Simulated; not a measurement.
# Image charges in a defect calculation: V_H in MgH₂

An H vacancy (V_H) in MgH₂ (Pbcn), in a supercell of 96 atoms. The energies are PBEsol results of an electronic-structure code. The same total energies are turned into formation energies twice: with the image charges screened by the host's static dielectric constant, and with no image correction.

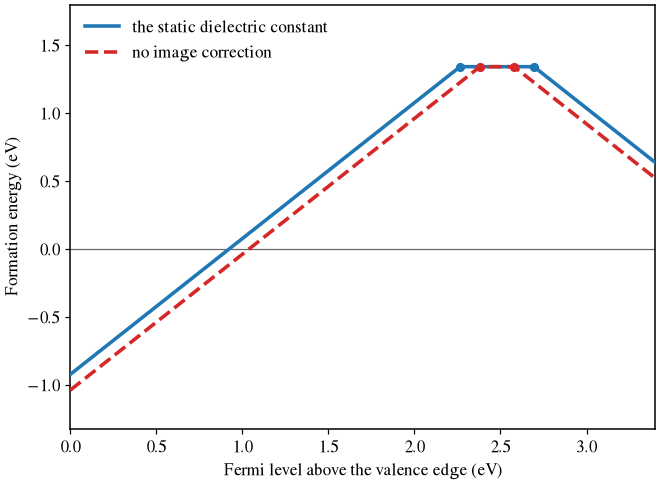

```
charge state  static dielectric constant (eV)  no image correction (eV)  difference (eV)
          +1                            −0.92                     −1.04            −0.12
           0                             1.34                      1.34             0.00
          −1                             4.04                      3.92            −0.12
```

A very large dielectric constant was given, which removes the image correction; the state +1 shifts down by 0.12 eV, while the neutral one stays. ε(+1/0) moves from 2.27 to 2.38 eV above the valence edge. Energies are for the Fermi level at the valence edge, with pure elements as references.

Wall times in the study that this comes from, which may hold more runs than are used here, all on 4 threads of Arm Neoverse V1, shared host:

| run | level | formula | atoms | charge | k-mesh | cutoff | runs | wall time |
| --- | --- | --- | --- | --- | --- | --- | --- | --- |
| relaxation of atoms | PBEsol | Mg32H63 | 95 | -1 | 1×1×1 | 420 eV | 1 | 48 s |
| relaxation of atoms | PBEsol, spin-polarised | Mg32H63 | 95 | 0 | 1×1×1 | 420 eV | 1 | 77 s |
| relaxation of atoms | PBEsol | Mg32H63 | 95 | +1 | 1×1×1 | 420 eV | 1 | 42 s |
| relaxation of atoms | PBEsol | MgH2 | 24 | 0 | 2×1×2 | 420 eV | 1 | 2 s |
| SCF and bands | PBEsol | MgH2 | 12 | 0 | 6×5×6 | 420 eV | 2 | 11 s each |
| SCF, from a saved state | PBEsol | Mg32H63 | 95 | -1 | 2×2×2 | 420 eV | 1 | 87 s |
| SCF, from a saved state | PBEsol, spin-polarised | Mg32H63 | 95 | 0 | 2×2×2 | 420 eV | 2 | 2.4 to 2.5 min each |
| SCF and fields at the nuclei, from a saved state | PBEsol, spin-polarised | Mg32H63 | 95 | 0 | 2×2×2 | 420 eV | 1 | 2.7 min |
| SCF, from a saved state | PBEsol | Mg32H63 | 95 | +1 | 2×2×2 | 420 eV | 1 | 72 s |
| SCF | PBEsol | MgH2 | 24 | 0 | 4×2×4 | 420 eV | 1 | 1.5 s |
| place-levels (post-processing) | PBEsol | Mg32H63 | 95 | 0 | – | – | 1 | 0.4 s |
| place-levels (post-processing) (altered settings) | PBEsol | Mg32H63 | 95 | 0 | – | – | 1 | 0.38 s |

Each time is that of one step. Some steps read the files of earlier runs, which need not all be listed here.
